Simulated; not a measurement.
# Charge state 0 of H_i (bond centre, by O) in SrO (Fm-3m), part 2 of 2

One charge state (0) of a hydrogen interstitial in SrO (Fm-3m), run in a cell of 54 host atoms with 1 H put in.

Plane-wave PAW DFT, r2SCAN; relaxation and single points of a defect supercell.

So far: Starting point; Relaxing the atoms, r2SCAN.

### 2. Relaxing the atoms, r2SCAN (continued)

Level of this step: plane-wave PAW DFT, r2SCAN; relaxation of all atoms of a defect supercell; PAW set soft_1.

Step by step:

```csv
step,energy less that of the first step (eV),largest force component (eV/Å)
1,0.0000,17.1448
2,-3.8299,7.8245
3,-5.4806,3.5771
4,-6.1799,1.8992
5,-6.5362,0.9959
6,-6.7296,0.3505
7,-6.7437,0.4814
8,-6.8051,0.0420
9,-6.8063,0.0153
```

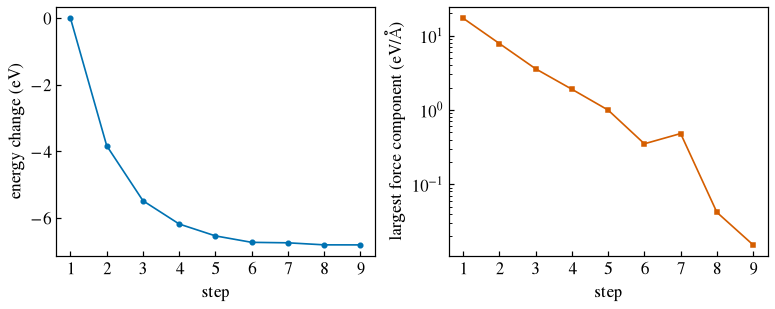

Energy and largest force along the relaxation.

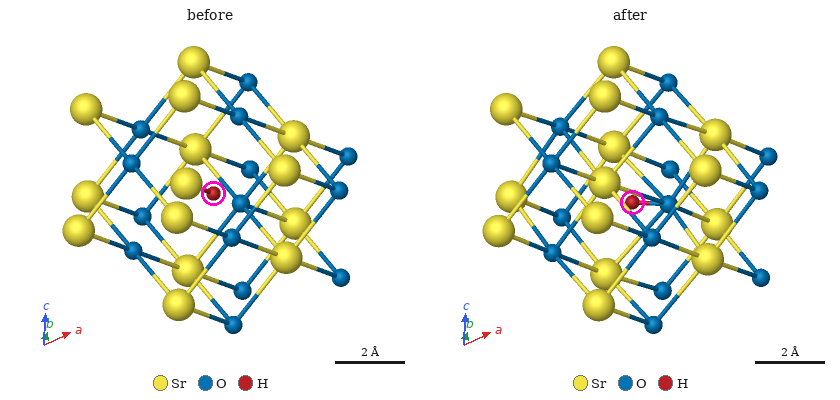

Before and after: the atoms that start within 5 Å of the centre. H55, which moves most, is ringed if it is among them.

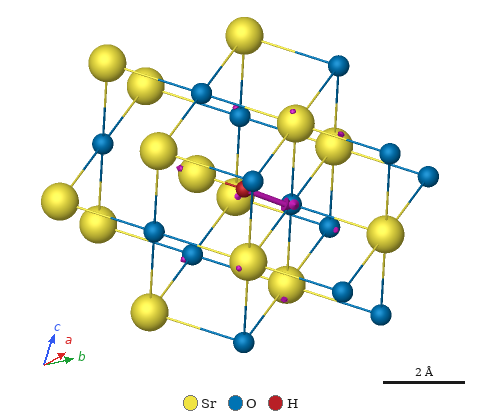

Displacements in the relaxation from the typed sites near the centre, exaggerated, the mean shift taken out; the longest in the cell stands for 1.04 Å.

The atoms that moved most (Å, from the sites as typed, ahead of the random displacement, the mean shift of all atoms taken out):

```csv
atom,dx,dy,dz,length
H55,0.480,-0.475,0.791,1.040
O52,-0.141,0.132,0.109,0.222
Sr27,-0.020,0.020,-0.129,0.133
Sr33,0.109,0.021,-0.002,0.111
Sr31,-0.019,-0.106,-0.003,0.107
Sr15,-0.064,0.066,0.043,0.102
O34,-0.063,-0.043,-0.066,0.101
O36,0.042,0.060,-0.068,0.100
```

The largest force component ends at 0.0153 eV/Å, within the tolerance of 0.02 eV/Å. The energy fell by 6.81 eV, counted from the randomly displaced start.

Neighbours of H55 at the end:

| atom | distance (Å) |
| --- | --- |
| O52 | 1.060 |
| Sr33 | 2.319 |
| Sr27 | 2.319 |
| Sr31 | 2.320 |
| O36 | 3.081 |
| O22 | 3.082 |
| O34 | 3.085 |
| Sr45 | 3.202 |
| Sr49 | 3.203 |
| Sr43 | 3.209 |

### 3. Single point

Defect states can disperse in a cell of this size, so the energy is taken again at a 2×2×2 shifted mesh, on the relaxed structure. This run also reports how far each state near the gap is spread, and the spin density at the nuclei.

The sampling is now a 2×2×2 shifted mesh.

File q0_M1.point/input.yaml:

```yaml
crystal:
  checkpoint: "../q0_M1.relax.run"
  host: checkpoint
basis:
  ecutwfc: 500
  xc_grid: 2
hamiltonian:
  xc: r2scan
  pseudopotentials: { kind: paw, paw: { folder: soft_1 } }
kpoints:
  mp_grid: { grid: [2, 2, 2], shift: [0.5, 0.5, 0.5] }
magnetization:
  spin_polarized: true
  initial_magnetization: 1
  spin_locking: { lock_magnetization: hard }
scf:
  occupations: { method: fermi_dirac, width: 0.01 }
  max_iter: 60
output:
  forces: true
  eigenvalues: true
  charged_corrections:
    epsilon: 3.86
    static_epsilon: 21.43
    defect_position: [0.583333, 0.583333, 0.416667]
  eigenstates: { localisation: true }
  populations: true
  efg: {}
checkpoint:
  read: "../q0_M1.relax.run"
  write: "../q0_M1.point.run"
  compress: false
  write_wavefunctions: false
  write_every: 100000
```

Run with:

```bash
$ dft run input.yaml --threads 4 --pin off --max-ram 15073MiB --backend cpu --events-out ev --progress --plain --runs-dir out
```

Numbers of over 12 decimals in the logs are rounded to 6 here.

The log of the run:

```text
[...]
crystal.checkpoint: the structure is that of <dir>, a `relax` run, at its step 9: its result, under r2scan at a charge of 0 e; 55 atoms read, 0 with a starting moment; crystal.structure_sha256 for this input is
Sr: output.efg is read without spin–orbit coupling, which moves field gradients at and beside such atoms by some per cent and up to a factor of two; PAW files take it under magnetization.noncollinear and magnetization.spin_orbit
[...]
Crystal: 55 atoms, lattice volume = 927.516 Å³
Basis set: ecut = 500 eV, 23505 PW (Γ), exchange–correlation on 160×160×160 points (8 copies of the dense FFT grid, shifted against one another)
Bands: 272, of which v1, the nominal top of the filled ones, is band 217 counted from 1 (216 counted from 0)
Symmetry: 1 space group operations
[...]
k-points: 4 of 8 (time reversal used)
[...]
Stability of the state it starts from, as read at its close in the collinear treatment: not read, because the mixer in use, unlike msr1, does not test its closes by its own steps (another_mixer); its run was given moments
Starting moments: Σ|m| = 1 μB on 55 of 55 sites; this step starts from the density that it was given
[...]
SCF iter   1: F=—  HF=-111444.465901 eV  |F-HF|=—  |Δ(HF+E_count)|=         —  Δρ=2.77e-4 (↑2.77e-4 ↓2.74e-4)  dr2=2.89e-3  dr2_τ=3.75e-5  dr2_m=4.58e-5  M=1.000 μB ∫|m|=1.068 μB  β_m=1.20  ethr=4.03e-7  ⟨swp⟩=11.9  Hψ=21804  notcnv=0  defer=45
eigensolver tolerance schedule calibrated: the retry pair's looser diagonalisation under-reported the residual by θ = 0.40 (0.10/decade); [...]
[...]
SCF iter   2: F=—  HF=-111444.465491 eV  |F-HF|=—  |Δ(HF+E_count)|=   4.10e-4  Δρ=1.14e-4 (↑1.12e-4 ↓1.14e-4)  dr2=5.15e-4  dr2_τ=9.56e-6  dr2_m=1.38e-6  M=1.000 μB ∫|m|=1.068 μB  β_m=1.20  ethr=4.03e-7  ⟨swp⟩=2.0  Hψ=3588  notcnv=0  defer=31  κ⁻¹=1.0e0(r=1)
[...]
SCF iter   9: F=-111444.467157 eV  HF=-111444.467157 eV  |F-HF|=2.87e-9  |Δ(HF+E_count)|=   9.07e-9  Δρ=6.58e-7 (↑6.58e-7 ↓6.24e-7)  dr2=1.04e-8  dr2_τ=1.64e-10  dr2_m=1.44e-10  M=1.000 μB ∫|m|=1.068 μB  ethr=5.85e-12  ⟨swp⟩=3.9  Hψ=5169  notcnv=0
SCF 1 converged in 9 iterations: F = -111444.467157 eV  dr2 = 1.04e-8
[...]
this state was not tested for a lower state beside it, because the mixer in use, unlike msr1, does not test its closes by its own steps (another_mixer; see scf.mixing.algorithm and scf.lower_state_search)
SCF converged after 9 iterations
Magnetization: 1.0000 μB (217.0000 up, 216.0000 down)
Absolute magnetization: 1.0655 μB (∫|ρ↑−ρ↓|, with the PAW one-centre terms)
[...]
Per-site moments (μB) at R_I (Å): [(0.00224897, 1.043846), (0.00111934, 1.037360), (0.0022359, 1.045063), [... 52 left out ...]
Free energy (F): -111444.467157 eV
[...]
Internal energy: -111444.467157 eV  (E = F + TS)
E sigma→0 (E₀):  -111444.467157 eV
Fermi energy:    11.232106 (↑ 11.296101, ↓ 9.499752) eV
[...]
--- Forces (eV/Å), atoms counted from 1 ---
  atom   1  Sr    -0.00348986     0.00470428    -0.00236634
  atom   2  O      0.00342253     0.00509180     0.00689783
  [... 24 atoms left out ...]
  atom  27  Sr    -0.00776180     0.00086553     0.01231490
  [... 3 atoms left out ...]
  atom  31  Sr    -0.00938341     0.01152478    -0.00046882
  [... 2 atoms left out ...]
  atom  34  O     -0.01155387    -0.00801658    -0.00803280
  [... 1 atom left out ...]
  atom  36  O      0.01470427     0.03037759    -0.00165684
  [... 6 atoms left out ...]
  atom  43  Sr     0.01150170    -0.00450737    -0.00395311
  [... 1 atom left out ...]
  atom  45  Sr     0.00192900    -0.00885207    -0.00508804
  atom  46  O     -0.00468228    -0.00281845     0.00006109
  [... 1 atom left out ...]
  atom  48  O      0.00112728     0.00832041    -0.00431312
  [... 3 atoms left out ...]
  atom  52  O      0.01821298     0.00993102     0.01056199
  [... 2 atoms left out ...]
  atom  55  H     -0.00549957    -0.00779583    -0.00495265
  max |Σ_I F_I| component: 2.60e-3 eV/Å
--- PAW observables at the nuclei: V_zz in 10²¹ V/m², potentials from the cell's mean, atoms counted from 1 ---
  [... 52 lines on atoms farther from the defect left out ...]
  atom  27  Sr V_zz =    +3.001901   η = 0.3024   by run symmetry: allowed
            electrostatic potential = -5511.156736 V   contact ρ = 414136.311738 e/Å³   contact ρ_s (e/Å³): all electrons +1.059603, valence +1.001396
  [... 6 lines on atoms farther from the defect left out ...]
  atom  31  Sr V_zz =    +3.001387   η = 0.3051   by run symmetry: allowed
[...]
atom  34  O  V_zz =    -0.511129   η = 0.5346   by run symmetry: allowed
[...]
atom  36  O  V_zz =    -0.522856   η = 0.5388   by run symmetry: allowed
[...]
atom  43  Sr V_zz =    -0.844034   η = 0.7792   by run symmetry: allowed
[...]
atom  45  Sr V_zz =    -0.756962   η = 0.9935   by run symmetry: allowed
[...]
atom  46  O  V_zz =    +0.132913   η = 0.4677   by run symmetry: allowed
[...]
atom  48  O  V_zz =    +0.144621   η = 0.4974   by run symmetry: allowed
[...]
atom  52  O  V_zz =   +11.255861   η = 0.0003   by run symmetry: allowed
[...]
atom  55  H  V_zz =    +1.562005   η = 0.0014   by run symmetry: allowed
[...]
--- Band table (eV; the first three rows and the last of 8) ---
[...]
[... further k-points left out ...]
--- Löwdin populations: 55 sites ---
  site symbol       q [e]    m [muB]
     0     Sr      8.3314     0.0006
     1      O      7.3792     0.0006
  [... 24 atoms left out ...]
    26     Sr      8.3279     0.0215
  [... 3 atoms left out ...]
    30     Sr      8.3279     0.0215
  [... 2 atoms left out ...]
    33      O      7.3713     0.0069
  [... 1 atom left out ...]
    35      O      7.3711     0.0069
  [... 6 atoms left out ...]
    42     Sr      8.3252     0.0021
  [... 1 atom left out ...]
    44     Sr      8.3253     0.0020
    45      O      7.3741    -0.0005
  [... 1 atom left out ...]
    47      O      7.3741    -0.0004
  [... 3 atoms left out ...]
    51      O      7.1206     0.1527
  [... 2 atoms left out ...]
    54      H      0.9576     0.2382
  spilling = 0.018981 (of n_electrons = 433.000000)
```

Elapsed: 5.5 min, on 4 threads of Arm Neoverse V1, shared host; peak memory 6.4 GiB; 22 min of CPU time.

Reading the cycles: dr2 is the Hartree energy of the density residual (eV), the measure of convergence; HF is the Harris–Foulkes estimate of the energy, which meets the free energy F at convergence.

Under r2SCAN at a 2×2×2 shifted mesh the largest force component on this structure is 0.03 eV/Å.

From eigenstates.tsv, first k-point; energies on the run's zero. The participation number counts the atoms that a state is spread over, of 55; bands count from 0.

| spin | band | energy (eV) | occupation | participation | largest share on | share |
| --- | --- | --- | --- | --- | --- | --- |
| down | 210 | 7.364 | 1.00 | 19.9 | O44 | 0.11 |
| down | 211 | 7.373 | 1.00 | 20.8 | O32 | 0.08 |
| down | 212 | 7.379 | 1.00 | 23.3 | O34 | 0.07 |
| down | 213 | 7.382 | 1.00 | 21.6 | O6 | 0.09 |
| down | 214 | 7.460 | 1.00 | 20.9 | O44 | 0.09 |
| down | 215 | 7.466 | 1.00 | 19.9 | O44 | 0.08 |
| down | 216 | 11.729 | 0.00 | 45.1 | H55 | 0.06 |
| down | 217 | 11.803 | 0.00 | 49.9 | Sr21 | 0.03 |
| down | 218 | 11.838 | 0.00 | 50.1 | Sr5 | 0.03 |
| down | 219 | 12.193 | 0.00 | 42.7 | H55 | 0.07 |
| down | 220 | 12.278 | 0.00 | 49.4 | Sr33 | 0.03 |
| up | 211 | 7.371 | 1.00 | 20.5 | O32 | 0.08 |
| up | 212 | 7.375 | 1.00 | 23.1 | O44 | 0.07 |
| up | 213 | 7.379 | 1.00 | 21.0 | O6 | 0.10 |
| up | 214 | 7.457 | 1.00 | 20.8 | O44 | 0.09 |
| up | 215 | 7.463 | 1.00 | 20.2 | O44 | 0.08 |
| up | 216 | 10.861 | 1.00 | 6.9 | H55 | 0.33 |
| up | 217 | 11.788 | 0.00 | 49.9 | Sr27 | 0.03 |
| up | 218 | 11.817 | 0.00 | 50.1 | Sr5 | 0.03 |
| up | 219 | 11.951 | 0.00 | 49.3 | Sr7 | 0.03 |
| up | 220 | 12.261 | 0.00 | 49.5 | Sr33 | 0.03 |
| up | 221 | 12.308 | 0.00 | 51.7 | Sr33 | 0.03 |

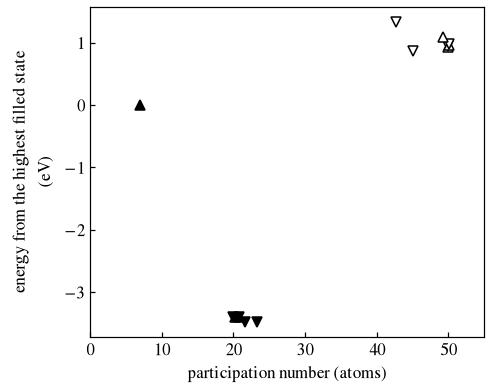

States next to the filling edge at the first k-point: energy against spread. Filled marks are occupied, open marks empty; triangles up and down are the spins.

Under r2SCAN at the first k-point of a 2×2×2 shifted mesh, the highest filled state is spin up, spread over 7 of 55 atoms, and the lowest empty one, 0.87 eV above it, is spin down, spread over 45 of 55 atoms.

Valence electrons by atom (Löwdin), nearest atoms first, with the excess over far atoms of the same element, which can also hold differences between inequivalent host sites (the log counts sites from 0):

```
atom  distance from the centre (Å)  electrons  excess
 H55                          1.05      0.958       -
Sr27                          1.41      8.328  -0.004
 O52                          1.42      7.121  -0.256
 O48                          2.88      7.374  -0.002
 O46                          2.89      7.374  -0.002
Sr45                          2.94      8.325  -0.007
Sr43                          2.94      8.325  -0.007
 O36                          2.95      7.371  -0.005
```

The largest moments in the atoms' spheres: O52 0.06, H55 0.03, Sr33 0.03, Sr27 0.03, Sr31 0.03, O36 0.01 μB.

Isotropic hyperfine couplings from the contact spin densities (Fermi contact term with core polarisation, no dipolar part), the largest:

```csv
atom,isotope,distance from the centre (Å),contact spin density (e/Å³),A (MHz)
O52,17O,1.42,1.69,-151.7
H55,1H,1.05,0.178,117.6
Sr33,87Sr,2.99,1.08,-31.1
Sr27,87Sr,1.41,1.06,-30.5
Sr31,87Sr,2.98,1.06,-30.4
O36,17O,2.95,0.121,-10.8
O22,17O,3.95,0.120,-10.8
O34,17O,2.95,0.118,-10.6
Sr15,87Sr,3.77,0.185,-5.3
Sr43,87Sr,2.94,0.146,-4.2
```

From the caveats of place-levels on the r2SCAN run of this state at a 2×2×2 shifted mesh, each cut to its opening words:

- charge 0 (1 μB): its alignment with the host at atomic sites is doubtful: the cell is too small to show whether the defect's potential has decayed: take a larger one
- charge 0 (1 μB): flagged: stability check not made

### 4. Outcome

| Item | Value |
| --- | --- |
| charge | 0 |
| total moment | 1.00 μB, locked in the input |
| energy gained in the first finished relaxation of this state as set up | 6.81 eV, from the start as set up |
| largest displacement from the places given at the start | 1.04 Å |
| neighbours of H55 | O 1.06, Sr 2.32, Sr 2.32, Sr 2.32, O 3.08, O 3.08, O 3.09 Å |
| highest filled state at the first k-point | spin up, spread over 7 of 55 atoms |
| lowest empty state at the first k-point | 0.87 eV above it, spin down, spread over 45 of 55 atoms |
| largest contact hyperfine coupling | -152 MHz (17O, O52) |

At charge 0 the cell relaxes by 6.81 eV from its start (a figure that depends in part on that start) in its first finished relaxation; after the last one (r2SCAN) atoms stand up to 1.04 Å from the places given at the start; at the first k-point the highest filled state is spread over 7 of 55 atoms and the lowest empty one lies 0.87 eV above it. place-levels (r2SCAN) holds charge 0 at 1 μB, and puts (+1/0) at 3.74 eV (no change of the lowest state) and (0/−1) at 1.60 eV (no change of the lowest state) above the valence top, with a gap of 3.80 eV. The energy fell by 6.806 eV from the randomly displaced start; against the sites as typed, H55 ends farthest off, by 1.04 Å, once the mean shift is taken out. H55 ends 1.05 Å from where it was put, so the defect's name tells the start alone. What this leaves open: r2SCAN makes the gap too small and tends to spread out bound carriers.

[Logs are printed without paths, hosts, clocks, repeated set-up lines and the standing remarks that a program may print on its own settings, such as how far it seeks lower states.]

[Hosts, paths, dates, database ids (printed as entryN), source tags and the programs' standing remarks are cut or masked in the printed files.]

[A defect's name tells the site on which it was built; relaxed atoms can leave that site.]

[For some hosts the program warned that the k-mesh of the response run may be too coarse for force constants and the static dielectric constant; such warnings are not shown here.]
